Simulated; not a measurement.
**Geometry relaxation, with input and output: W₁₆C (part 1 of 3)**

- system: W₁₆C (slab, 17 atoms in the cell)
- method: DFT PBE, scalar-relativistic, plane waves, PAW, PAW set soft_1, no spin polarisation

The structure derives from an entry of the Crystallography Open Database. The input holds or restrains some coordinates. Forces given for the steps count only the free coordinates. Figures and captions count atoms from 1; the log counts them from 0 in places.

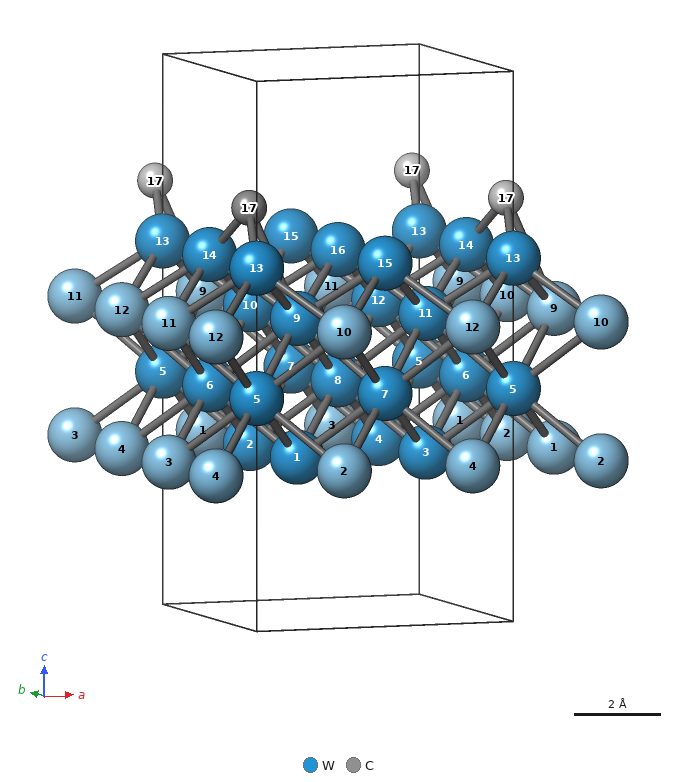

**Figure 1.** The starting structure (ball-and-stick view of the cell of the calculation, with the vacuum cut short, seen slightly off an axis; neighbours outside the cell are drawn fainter; atoms are numbered from 1 in the order of the input). An atom can appear more than once, as a periodic image. Near neighbours in the periodic cell (some may lie outside the picture): W has 4 W at 2.65 to 2.76 Å; W has 8 W at 2.65 to 2.80 Å; W has 1 C at 2.89 Å and 8 W at 2.65 to 2.80 Å; W has 1 C at 2.06 Å and 4 W at 2.65 Å; C has 3 W at 2.06 to 2.89 Å.

## Input
```yaml
crystal:
  lattice:
    - [6.3673983413, 0.0, 0.0]
    - [0.0, 6.3673983413, 0.0]
    - [0.0, 0.0, 20.1425775435]
  atoms:
    - { symbol: W, position: [0.25, 0.25, 0.1985843168] }
    - { symbol: W, position: [0.25, 0.75, 0.1985843168] }
    - { symbol: W, position: [0.75, 0.25, 0.1985843168] }
    - { symbol: W, position: [0.75, 0.75, 0.1985843168] }
    - { symbol: W, position: [0.0, 0.0, 0.2776134074] }
    - { symbol: W, position: [0.0, 0.5, 0.2776134074] }
    - { symbol: W, position: [0.5, 0.0, 0.2776134074] }
    - { symbol: W, position: [0.5, 0.5, 0.2776134074] }
    - { symbol: W, position: [0.25, 0.25, 0.3599451791] }
    - { symbol: W, position: [0.25, 0.75, 0.3599451791] }
    - { symbol: W, position: [0.75, 0.25, 0.3599451791] }
    - { symbol: W, position: [0.75, 0.75, 0.3599451791] }
    - { symbol: W, position: [0.0, 0.0, 0.4290700892] }
    - { symbol: W, position: [0.0, 0.5, 0.4290700892] }
    - { symbol: W, position: [0.5, 0.0, 0.4290700892] }
    - { symbol: W, position: [0.5, 0.5, 0.4290700892] }
    - { symbol: C, position: [0.0625, 0.25, 0.4906312274] }
basis:
  ecutwfc: 420
kpoints:
  mp_grid: { grid: [4, 4, 1] }
hamiltonian:
  xc: pbe
  pseudopotentials: { kind: paw, paw: { folder: soft_1 } }
scf:
  occupations: { method: gaussian, width: 0.1 }
output:
  forces: true
  eigenvalues: true
  write_density: true
  write_potential: true
  elf: true
  volumetric_format: npy
relax:
  adjacent_minimum: "off"
  f_tol: 0.025
  max_steps: 16
  constraints:
    - { sites: [0, 1, 2, 3, 4, 5, 6, 7, 8, 9, 10, 11, 12, 13, 14, 15] }
    - { sites: [16], fix: xy }
efield:
  axis: 3
  dipole_correction: true
  ramp_width: 0.04
```

Run on 4 threads of Arm Neoverse V1, 24 GiB of memory available, shared host.

Launched with:
```bash
dft run input.yaml --threads 4 --pin off --max-ram 12288MiB --backend cpu --events-out ev --progress --plain --runs-dir out
```

## Output
```
Engine: dft, aarch64-unknown-linux-gnu
Pseudopotentials: kind: paw
Pseudopotential: W, paw, valence charge 14, recommended cutoff 420 eV (normal), [file]
Pseudopotential: C, paw, valence charge 4, recommended cutoff 420 eV (normal), [file]
Functional definition: PBE
  parameter kappa = 0.804
  parameter beta = 0.06672455060314922
  exchange = pbe_x(kappa = kappa, mu = beta*pi^2/3)
  correlation = pbe_c(beta = beta)
Crystal: 17 atoms, lattice volume = 816.656 Å³
Basis set: ecut = 420 eV, 15975 PW (Γ), exchange–correlation on 90×90×270 points (8 copies of the dense FFT grid, shifted against one another)
Bands: 137, of which v1, the nominal top of the filled ones, is band 114 counted from 1 (113 counted from 0)
Symmetry: 2 space group operations
Space group: Pm (ITA 6), of the structure as read, at distance tolerance 9.3e-5 Å
k-points: 9 of 16 (time reversal used)
Non-local potential: W, projectors of the file, l = 0: 3, l = 1: 2, l = 2: 2, l = 3: 1
Non-local potential: C, projectors of the file, l = 0: 2, l = 1: 2, l = 2: 1
PAW form: soft (Blöchl's): semilocal exchange-correlation on the pseudo side does not see the compensation charge
PAW one-centre angular grid: W, 590 points (default); XC on 64 Gauss nodes
PAW one-centre angular grid: C, 110 points (default); XC on 64 Gauss nodes
Initial density: superposition of atomic densities (neutral atoms: chi_scale 0, normalization atom)
Initial wavefunctions: pseudopotential atomic-orbital guess
Functional: x = pbe(κ = 0.804, μ = 0.2195149727645171), c = pbe(β = 0.06672455060314922)
SCF iter   1: F=—  HF=-166417.068640 eV  |F-HF|=—  |Δ(HF+E_count)|=         —  Δρ=5.10e-2  dr2=1.22e2  ethr=3.10e-3  p=0.000 e·Å  D=5.46e-8 V/Å  ΔV_dip=-0.00 eV  dr2_dipole=1.80e1  V_vac-E_F(+/−)=6.86/6.86 eV  ⟨swp⟩=9.3  Hψ=6148  notcnv=0
efield: sawtooth ramp at fractional position 0.8246 (placed from the atoms, in the widest stretch of the axis that holds none; the zero of the levels goes with the place), width 0.0400; the density the first Hamiltonian is built on has a dipole p = 0.000 e·Å; the dipole correction subtracts the counter field D = 5.46e-8 V/Å, which shifts the + side's vacuum level by -0.00 eV against the − side's; the planar-averaged density in the ramp window peaks in size at 4.2e-7 e/Å³
preconditioner: auto → LDOS  [metal: Δε(μ)=0.018 eV  Ē_g=4.906 eV  σ=0.100 eV  W_gap=0.10  n_scr=138 (ndim 8)  ℏωp=13.0 eV  f_vac=0.561  D(μ)=16.16/eV (n_scr^D=92)  β→1.0]
SCF iter   2: F=—  HF=-166409.570699 eV  |F-HF|=—  |Δ(HF+E_count)|=    7.50e0  Δρ=3.62e-2  dr2=6.54e1  ethr=3.10e-3  p=-0.275 e·Å  D=-6.10e-2 V/Å  ΔV_dip=1.23 eV  dr2_dipole=1.31e0  V_vac-E_F(+/−)=3.90/2.67 eV  ⟨swp⟩=5.2  Hψ=3008  notcnv=0  defer=133
SCF iter   3: F=—  HF=-166404.069642 eV  |F-HF|=—  |Δ(HF+E_count)|=    5.50e0  Δρ=7.49e-3  dr2=3.29e0  ethr=3.10e-3  p=-0.122 e·Å  D=-2.71e-2 V/Å  ΔV_dip=0.55 eV  dr2_dipole=1.75e-1  V_vac-E_F(+/−)=5.22/4.68 eV  ⟨swp⟩=4.2  Hψ=2677  notcnv=0  defer=110
SCF iter   4: F=—  HF=-166403.747853 eV  |F-HF|=—  |Δ(HF+E_count)|=   3.22e-1  Δρ=2.68e-3  dr2=1.45e-1  ethr=1.44e-3  p=-0.130 e·Å  D=-2.87e-2 V/Å  ΔV_dip=0.58 eV  dr2_dipole=6.59e-3  V_vac-E_F(+/−)=4.83/4.25 eV  ⟨swp⟩=3.2  Hψ=1689  notcnv=0  defer=118
SCF iter   5: F=—  HF=-166403.727351 eV  |F-HF|=—  |Δ(HF+E_count)|=   2.05e-2  Δρ=9.98e-4  dr2=1.63e-2  ethr=6.34e-5  p=-0.132 e·Å  D=-2.93e-2 V/Å  ΔV_dip=0.59 eV  dr2_dipole=1.79e-3  V_vac-E_F(+/−)=4.73/4.14 eV  ⟨swp⟩=3.1  Hψ=2113  notcnv=0  defer=118
SCF iter   6: F=—  HF=-166403.728383 eV  |F-HF|=—  |Δ(HF+E_count)|=   1.03e-3  Δρ=3.00e-4  dr2=1.57e-3  ethr=7.14e-6  p=-0.122 e·Å  D=-2.70e-2 V/Å  ΔV_dip=0.54 eV  dr2_dipole=3.80e-4  V_vac-E_F(+/−)=4.70/4.16 eV  ⟨swp⟩=2.2  Hψ=1662  notcnv=0  defer=118
SCF iter   7: F=—  HF=-166403.728659 eV  |F-HF|=—  |Δ(HF+E_count)|=   2.76e-4  Δρ=1.01e-4  dr2=1.79e-4  ethr=6.87e-7  p=-0.122 e·Å  D=-2.70e-2 V/Å  ΔV_dip=0.54 eV  dr2_dipole=2.67e-5  V_vac-E_F(+/−)=4.70/4.16 eV  ⟨swp⟩=2.1  Hψ=1637  notcnv=0  defer=118
SCF iter   8: F=—  HF=-166403.728741 eV  |F-HF|=—  |Δ(HF+E_count)|=   8.19e-5  Δρ=4.64e-5  dr2=3.96e-5  ethr=7.84e-8  p=-0.122 e·Å  D=-2.70e-2 V/Å  ΔV_dip=0.54 eV  dr2_dipole=1.09e-10  V_vac-E_F(+/−)=4.70/4.16 eV  ⟨swp⟩=2.9  Hψ=2303  notcnv=0  defer=118
SCF iter   9: F=-166403.728747 eV  HF=-166403.728747 eV  |F-HF|=3.78e-7  |Δ(HF+E_count)|=   5.41e-6  Δρ=1.24e-5  dr2=2.60e-6  ethr=6.85e-9  p=-0.122 e·Å  D=-2.70e-2 V/Å  ΔV_dip=0.54 eV  dr2_dipole=1.03e-9  V_vac-E_F(+/−)=4.70/4.16 eV  ⟨swp⟩=26.4  Hψ=14642  notcnv=0
SCF 1 converged in 9 iterations: F = -166403.728747 eV  dr2 = 2.60e-6
  greatest PAW one-centre occupation: 0.999 electrons in one spin orbital (limit 2), on the W atom at site 10 (counted from 0), in its partial waves of l = 0
relax step   1: F+E_penalty+E_count = -166403.72874715 eV  Δ(F+E_penalty+E_count) = +0.000e0 eV  max|allowed force component| = 1.933e0 eV/Å  Δτ_max = 0.0000 Å  (9 SCF iters, dr2 threshold 1.56e-5 eV, accepted)
Initial density: handed on by an earlier stage of this run
Initial wavefunctions: those handed on with the density
iter 1 solved again at ethr=5.65e-5 eV; its pass at ethr=3.10e-3 eV (dr2=1.29e-1 eV) is discarded
SCF iter   1: F=—  HF=-166403.911042 eV  |F-HF|=—  |Δ(HF+E_count)|=         —  Δρ=3.32e-3  dr2=1.37e-1  ethr=5.65e-5  p=-0.122 e·Å  D=-2.70e-2 V/Å  ΔV_dip=0.54 eV  dr2_dipole=3.05e-3  V_vac-E_F(+/−)=4.70/4.16 eV  ⟨swp⟩=2.0  Hψ=3947  notcnv=0  defer=109
efield: sawtooth ramp at fractional position 0.8246 (handed on by an earlier solve), width 0.0400; the density the first Hamiltonian is built on has a dipole p = -0.122 e·Å; the dipole correction subtracts the counter field D = -2.70e-2 V/Å, which shifts the + side's vacuum level by +0.54 eV against the − side's; the planar-averaged density in the ramp window peaks in size at 3.5e-6 e/Å³
preconditioner: auto → LDOS  [metal: Δε(μ)=0.015 eV  Ē_g=4.246 eV  σ=0.100 eV  W_gap=0.09  n_scr=138 (ndim 8)  ℏωp=13.0 eV  f_vac=0.570  D(μ)=16.24/eV (n_scr^D=92)  β→1.0]
SCF iter   2: F=—  HF=-166403.911243 eV  |F-HF|=—  |Δ(HF+E_count)|=   2.00e-4  Δρ=2.86e-3  dr2=1.55e-1  ethr=5.65e-5  p=-0.080 e·Å  D=-1.76e-2 V/Å  ΔV_dip=0.35 eV  dr2_dipole=4.73e-3  V_vac-E_F(+/−)=4.52/4.17 eV  ⟨swp⟩=3.0  Hψ=2173  notcnv=0  defer=109
SCF iter   3: F=—  HF=-166403.882905 eV  |F-HF|=—  |Δ(HF+E_count)|=   2.83e-2  Δρ=5.31e-4  dr2=4.93e-3  ethr=5.65e-5  p=-0.089 e·Å  D=-1.98e-2 V/Å  ΔV_dip=0.40 eV  dr2_dipole=5.99e-4  V_vac-E_F(+/−)=4.57/4.17 eV  ⟨swp⟩=2.6  Hψ=1672  notcnv=0  defer=108
SCF iter   4: F=—  HF=-166403.882454 eV  |F-HF|=—  |Δ(HF+E_count)|=   4.51e-4  Δρ=1.33e-4  dr2=2.15e-4  ethr=2.16e-6  p=-0.091 e·Å  D=-2.01e-2 V/Å  ΔV_dip=0.41 eV  dr2_dipole=7.01e-6  V_vac-E_F(+/−)=4.57/4.17 eV  ⟨swp⟩=2.8  Hψ=1813  notcnv=0  defer=108
SCF iter   5: F=-166403.882433 eV  HF=-166403.882445 eV  |F-HF|=1.19e-5  |Δ(HF+E_count)|=   9.36e-6  Δρ=3.45e-5  dr2=1.96e-5  ethr=4.39e-8  p=-0.090 e·Å  D=-1.99e-2 V/Å  ΔV_dip=0.40 eV  dr2_dipole=2.40e-6  V_vac-E_F(+/−)=4.57/4.17 eV  ⟨swp⟩=22.1  Hψ=13650  notcnv=0
SCF 2 converged in 5 iterations: F = -166403.882433 eV  dr2 = 1.96e-5
relax step   2: F+E_penalty+E_count = -166403.88243271 eV  Δ(F+E_penalty+E_count) = -1.537e-1 eV  max|allowed force component| = 1.876e-1 eV/Å  Δτ_max = 0.1411 Å  (5 SCF iters, dr2 threshold 1.00e-4 eV, accepted)
SCF iter   1: F=—  HF=-166403.884168 eV  |F-HF|=—  |Δ(HF+E_count)|=         —  Δρ=3.44e-4  dr2=1.46e-3  ethr=5.70e-6  p=-0.090 e·Å  D=-1.99e-2 V/Å  ΔV_dip=0.40 eV  dr2_dipole=3.96e-5  V_vac-E_F(+/−)=4.57/4.17 eV  ⟨swp⟩=2.0  Hψ=1950  notcnv=0  defer=3
efield: sawtooth ramp at fractional position 0.8246 (handed on by an earlier solve), width 0.0400; the density the first Hamiltonian is built on has a dipole p = -0.090 e·Å; the dipole correction subtracts the counter field D = -1.99e-2 V/Å, which shifts the + side's vacuum level by +0.40 eV against the − side's; the planar-averaged density in the ramp window peaks in size at 3.5e-6 e/Å³
preconditioner: auto → LDOS  [metal: Δε(μ)=0.015 eV  Ē_g=4.239 eV  σ=0.100 eV  W_gap=0.08  n_scr=138 (ndim 8)  ℏωp=13.0 eV  f_vac=0.570  D(μ)=16.19/eV (n_scr^D=92)  β→1.0]
SCF iter   2: F=—  HF=-166403.883985 eV  |F-HF|=—  |Δ(HF+E_count)|=   1.83e-4  Δρ=2.74e-4  dr2=1.33e-3  ethr=6.40e-7  p=-0.086 e·Å  D=-1.90e-2 V/Å  ΔV_dip=0.38 eV  dr2_dipole=2.93e-5  V_vac-E_F(+/−)=4.55/4.17 eV  ⟨swp⟩=3.0  Hψ=2265  notcnv=0  defer=4
SCF iter   3: F=—  HF=-166403.883741 eV  |F-HF|=—  |Δ(HF+E_count)|=   2.44e-4  Δρ=6.16e-5  dr2=7.63e-5  ethr=5.85e-7  p=-0.087 e·Å  D=-1.92e-2 V/Å  ΔV_dip=0.39 eV  dr2_dipole=8.49e-6  V_vac-E_F(+/−)=4.56/4.17 eV  ⟨swp⟩=2.3  Hψ=1589  notcnv=0  defer=4
SCF iter   4: F=-166403.883732 eV  HF=-166403.883732 eV  |F-HF|=2.43e-7  |Δ(HF+E_count)|=   8.62e-6  Δρ=1.24e-5  dr2=1.97e-6  ethr=9.65e-10  p=-0.087 e·Å  D=-1.92e-2 V/Å  ΔV_dip=0.39 eV  dr2_dipole=7.16e-8  V_vac-E_F(+/−)=4.56/4.17 eV  ⟨swp⟩=17.2  Hψ=12503  notcnv=0
SCF 3 converged in 4 iterations: F = -166403.883732 eV  dr2 = 1.97e-6
relax step   3: F+E_penalty+E_count = -166403.88373172 eV  Δ(F+E_penalty+E_count) = -1.299e-3 eV  max|allowed force component| = 5.734e-5 eV/Å  Δτ_max = 0.0138 Å  (4 SCF iters, dr2 threshold 2.20e-6 eV, accepted)
iter 1 solved again at ethr=8.62e-10 eV; its pass at ethr=3.10e-3 eV (dr2=1.97e-6 eV) is discarded
SCF iter   1: F=—  HF=-166403.883720 eV  |F-HF|=—  |Δ(HF+E_count)|=         —  Δρ=1.24e-5  dr2=1.97e-6  ethr=8.62e-10  p=-0.087 e·Å  D=-1.92e-2 V/Å  ΔV_dip=0.39 eV  dr2_dipole=7.24e-8  V_vac-E_F(+/−)=4.56/4.17 eV  ⟨swp⟩=1.0  Hψ=2916  notcnv=0
efield: sawtooth ramp at fractional position 0.8246 (handed on by an earlier solve), width 0.0400; the density the first Hamiltonian is built on has a dipole p = -0.087 e·Å; the dipole correction subtracts the counter field D = -1.92e-2 V/Å, which shifts the + side's vacuum level by +0.39 eV against the − side's; the planar-averaged density in the ramp window peaks in size at 3.5e-6 e/Å³
preconditioner: auto → LDOS  [metal: Δε(μ)=0.015 eV  Ē_g=4.238 eV  σ=0.100 eV  W_gap=0.08  n_scr=138 (ndim 8)  ℏωp=13.0 eV  f_vac=0.570  D(μ)=16.19/eV (n_scr^D=92)  β→1.0]
SCF iter   2: F=—  HF=-166403.883733 eV  |F-HF|=—  |Δ(HF+E_count)|=   1.30e-5  Δρ=5.91e-6  dr2=6.78e-7  ethr=8.62e-10  p=-0.087 e·Å  D=-1.92e-2 V/Å  ΔV_dip=0.39 eV  dr2_dipole=2.13e-8  V_vac-E_F(+/−)=4.56/4.17 eV  ⟨swp⟩=2.4  Hψ=1808  notcnv=0
SCF iter   3: F=—  HF=-166403.883733 eV  |F-HF|=—  |Δ(HF+E_count)|=   5.65e-9  Δρ=2.59e-6  dr2=1.65e-7  ethr=2.98e-10  p=-0.087 e·Å  D=-1.92e-2 V/Å  ΔV_dip=0.39 eV  dr2_dipole=2.74e-10  V_vac-E_F(+/−)=4.56/4.17 eV  ⟨swp⟩=2.0  Hψ=1982  notcnv=0
SCF iter   4: F=-166403.883733 eV  HF=-166403.883733 eV  |F-HF|=8.27e-9  |Δ(HF+E_count)|=   1.10e-8  Δρ=1.02e-6  dr2=1.57e-8  ethr=4.39e-11  p=-0.087 e·Å  D=-1.92e-2 V/Å  ΔV_dip=0.39 eV  dr2_dipole=4.20e-13  V_vac-E_F(+/−)=4.56/4.17 eV  ⟨swp⟩=10.3  Hψ=8661  notcnv=0
SCF 4 converged in 4 iterations: F = -166403.883733 eV  dr2 = 1.57e-8
relax step   4: F+E_penalty+E_count = -166403.88373292 eV  Δ(F+E_penalty+E_count) = -1.203e-6 eV  max|allowed force component| = 5.605e-4 eV/Å  Δτ_max = 0.0000 Å  (4 SCF iters, accepted)
```
